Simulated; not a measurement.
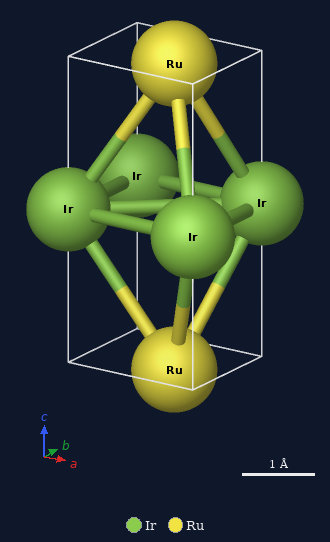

The input geometry (ball-and-stick view of the cell of the calculation, seen slightly off an axis). An atom can appear more than once, as a periodic image. Near neighbours in the periodic cell (some may lie outside the picture): Ir has 6 Ir at 2.72 Å and 6 Ru at 2.68 Å; Ru has 6 Ir at 2.68 Å and 6 Ru at 2.72 Å.

# Run report: IrRu, single-point calculation

IrRu (P-6m2, 2 atoms in the cell), computed with DFT, r2SCAN, plane waves, PAW, no spin polarisation.

The structure derives from a Materials Project entry.

The input
```yaml
crystal:
  lattice:
    - [2.72490958729, 2.886755626715e-11, 0.0]
    - [-1.36245479367, 2.359840925594, 0.0]
    - [0.0, 0.0, 4.3306952659]
  atoms:
    - { symbol: Ir, position: [-3.700743415525e-17, 0.0, 0.5] }
    - { symbol: Ru, position: [0.6666666666667, 0.3333333333333, 0.0] }
basis:
  ecutwfc: 500
  ecutrho_ratio: 4
kpoints:
  mp_grid: { grid: [7, 7, 4] }
hamiltonian:
  xc: r2scan
  pseudopotentials: { kind: paw, source: dft }
scf:
  occupations: { method: gaussian, width: 0.05 }
  mixing: { preconditioner: kerker_dos }
output:
  forces: true
  stress: true
```

Hardware: 4 threads of Arm Neoverse V2, 24 GiB of memory available, shared host.

Launched with:
```bash
dft run input.yaml --threads 4 --pin off --max-ram 9216MiB --backend cpu --events-out ev --progress --plain --runs-dir out
```

The program's output
```
Warning: basis.ecutwfc = 500 eV is below the records' recommended 990 eV, and the density's cutoff is lower with it unless basis.ecutrho_ratio is high enough to keep the records' density cutoff: compare with a run at a higher cutoff
Warning: basis.ecutrho_ratio = 4 (ecutrho = 2000 eV) is below the records' recommended 5940 eV
Engine: dft, aarch64-unknown-linux-gnu
Pseudopotentials: kind: paw
Pseudopotential: Ir, paw, valence charge 31, recommended cutoff 820 eV (meta_gga), Ir.paw
Pseudopotential: Ru, paw, valence charge 16, recommended cutoff 990 eV (meta_gga), Ru.paw
Functional definition: r2SCAN
  parameter k0 = 0.174
  parameter k1 = 0.065
  parameter a1 = 4.9479
  exchange = r2scan_x(k0 = k0, k1 = k1, a1 = a1)
  correlation = r2scan_c
Crystal: 2 atoms, lattice volume = 27.848 Å³
Basis set: ecut = 500 eV, 687 PW (Γ), exchange–correlation on 80×80×128 points (64 copies of the dense FFT grid, shifted against one another)
Bands: 29, of which v1, the nominal top of the filled ones, is band 24 counted from 1 (23 counted from 0)
Symmetry: 12 space group operations
Space group: P-6m2 (ITA 187), of the structure as read, at distance tolerance 3.0e-5 Å
k-points: 24 of 196 (time reversal used)
Non-local potential: Ir, projectors of the file, l = 0: 3, l = 1: 2, l = 2: 2, l = 3: 3
Non-local potential: Ru, projectors of the file, l = 0: 3, l = 1: 2, l = 2: 2, l = 3: 2
PAW form: soft (Blöchl's): semilocal exchange-correlation on the pseudo side does not see the compensation charge
PAW frozen core: Ir, regenerated for the run's functional (the file was generated under x = pbe(κ = 0.804, μ = 0.2195149727645171), c = pbe(β = 0.06672455060314922))
PAW frozen core: Ru, regenerated for the run's functional (the file was generated under x = pbe(κ = 0.804, μ = 0.2195149727645171), c = pbe(β = 0.06672455060314922))
PAW one-centre angular grid: Ir, 974 points (default); XC on 219 of its mesh's 555 points in the sphere
PAW one-centre angular grid: Ru, 590 points (default); XC on 160 Gauss nodes
Initial density: superposition of atomic densities (chi_scale 0.1, normalization cell)
Initial wavefunctions: pseudopotential atomic-orbital guess
Functional: x = r2scan, c = r2scan; τ floored in thin density (d = 2e-4 eV/Å³)
SCF iter   1: F=—  HF=-27429.135045 eV  |F-HF|=—  |Δ(HF+E_count)|=         —  Δρ=1.34e-1  dr2=8.41e0  dr2_τ=2.47e0  ethr=3.10e-3  ⟨swp⟩=7.5  Hψ=4060  notcnv=0
SCF iter   2: F=—  HF=-27428.322632 eV  |F-HF|=—  |Δ(HF+E_count)|=   8.12e-1  Δρ=6.82e-2  dr2=1.61e0  dr2_τ=5.88e-1  ethr=3.10e-3  ⟨swp⟩=3.1  Hψ=1271  notcnv=0  defer=20
SCF iter   3: F=—  HF=-27428.166578 eV  |F-HF|=—  |Δ(HF+E_count)|=   1.56e-1  Δρ=2.59e-2  dr2=1.97e-1  dr2_τ=5.24e-2  ethr=3.10e-3  ⟨swp⟩=3.2  Hψ=1388  notcnv=0  defer=20
SCF iter   4: F=—  HF=-27428.165800 eV  |F-HF|=—  |Δ(HF+E_count)|=   7.78e-4  Δρ=9.98e-3  dr2=2.45e-2  dr2_τ=6.47e-3  ethr=4.19e-4  ⟨swp⟩=3.0  Hψ=1655  notcnv=0  defer=21
SCF iter   5: F=—  HF=-27428.162534 eV  |F-HF|=—  |Δ(HF+E_count)|=   3.27e-3  Δρ=3.11e-3  dr2=3.07e-3  dr2_τ=1.58e-3  ethr=5.22e-5  ⟨swp⟩=2.9  Hψ=1633  notcnv=0  defer=22
SCF iter   6: F=—  HF=-27428.163665 eV  |F-HF|=—  |Δ(HF+E_count)|=   1.13e-3  Δρ=1.14e-3  dr2=5.08e-4  dr2_τ=6.45e-5  ethr=6.53e-6  ⟨swp⟩=2.3  Hψ=1289  notcnv=0  defer=23
SCF iter   7: F=—  HF=-27428.163816 eV  |F-HF|=—  |Δ(HF+E_count)|=   1.52e-4  Δρ=3.72e-4  dr2=3.57e-5  dr2_τ=2.17e-6  ethr=1.08e-6  ⟨swp⟩=2.0  Hψ=1142  notcnv=0  defer=23
SCF iter   8: F=—  HF=-27428.163827 eV  |F-HF|=—  |Δ(HF+E_count)|=   1.03e-5  Δρ=1.06e-4  dr2=3.13e-6  dr2_τ=3.10e-7  ethr=7.59e-8  ⟨swp⟩=3.1  Hψ=1565  notcnv=0  defer=23
SCF iter   9: F=—  HF=-27428.163828 eV  |F-HF|=—  |Δ(HF+E_count)|=   1.38e-6  Δρ=4.72e-5  dr2=1.26e-6  dr2_τ=4.79e-7  ethr=6.66e-9  ⟨swp⟩=2.8  Hψ=1413  notcnv=0  defer=23
SCF iter  10: F=-27428.163828 eV  HF=-27428.163828 eV  |F-HF|=1.01e-8  |Δ(HF+E_count)|=   2.62e-8  Δρ=1.14e-5  dr2=4.48e-8  dr2_τ=7.52e-9  ethr=2.13e-10  ⟨swp⟩=6.4  Hψ=4745  notcnv=0
SCF 1 converged in 10 iterations: F = -27428.163828 eV  dr2 = 4.48e-8
  greatest PAW one-centre occupation: 0.999 electrons in one spin orbital (limit 2), on the Ir atom at site 0 (counted from 0), in its partial waves of l = 3
```

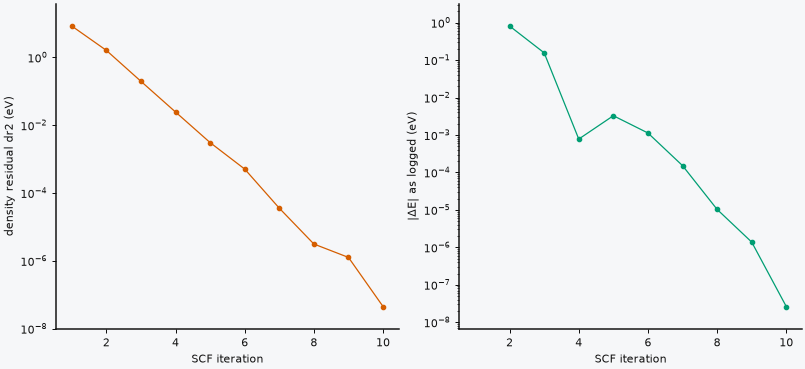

Convergence of the self-consistent field: density residual dr2 and size of the energy change against the SCF iteration. The residual falls at every step.

```
SCF converged after 10 iterations
Free energy (F): -27428.163828 eV
Harris-Foulkes:  -27428.163828 eV  (|F-HF|=1.01e-8)
Internal energy: -27428.161976 eV  (E = F + TS)
E sigma→0 (E₀):  -27428.162902 eV
Entropy (-TS):   -0.001852 eV (-0.926 meV/atom)
Fermi energy:    26.880593 eV
--- Per-component energies (eV) ---
  E_band       = -533.583351
  E_kinetic    = 1685.357620
  E_local      = -14082.481860  (includes V_loc(G=0)·N_el)
  E_nonlocal   = 2160.150338
  E_hartree    = 4633.524618
  E_xc         = -605.213462
  E_vxc        = -830.281517  (∫ρ·V_xc dr)
  E_paw        = -11281.914852  (= ΣΔE_a)
  E_vpaw       = 1210.905146  (= ΣTr[D̂ρ^β])
  E_aug_tail   = 0.000028  (compensation charges beyond the density's cutoff)
  E_vtau       = 55.727590  (kinetic-family band-sum trace: ∫τ·v_τ [+ j·A + Jᵃ·Aᵃ] dr)
  E_ewald      = -9935.710998
  E_core_change = -1.873407  (= ΣΔE_core)
  E_smearing   = -0.001852  (= −TS)
  E_closure    = 0.000000  (closes the sum)
  Σ components = -27428.163828   (vs F -27428.163828, Δ=0.00e0)
--- Forces (eV/Å), atoms counted from 1 ---
  atom   1  Ir     0.00000000     0.00000000     0.00000000
  atom   2  Ru    -0.00000000    -0.00000000     0.00000000
  max |Σ_I F_I| component: 3.70e-17 eV/Å
--- Stress (GPa, compression-positive) ---
       -3.890034       0.000000       0.000000
        0.000000      -3.890034       0.000000
        0.000000       0.000000       1.736776
  P = ⅓ Tr σ = -2.0144 GPa (-20.144 kbar)
```

Summary

| quantity | value |
| --- | --- |
| outcome | converged |
| space group (tolerance 0.01 Å) | P-6m2 (187) |
| electrons treated | 47 |
| free energy | −27428.1638 eV |
| Fermi energy | 26.881 eV |
| pressure | −2.01 GPa |
| largest force (length of the vector) | under 0.001 eV/Å |
| wall time | 1.8 s (CPU time 6.3 s) |
| peak memory | 0.34 GiB |

Remarks

Settings chosen away from the usual ones: kpoints.mp_grid.grid = [7, 7, 4], hamiltonian.pseudopotentials = {"kind": "paw", "source": "dft"}, scf.mixing.preconditioner = "kerker_dos". These settings are looser than, or depart from, a standard set-up, so the numbers are not reference values for this system. Warnings of the run: the cutoff is below the recommended one. Spin–orbit coupling is left out, which matters for Ir.
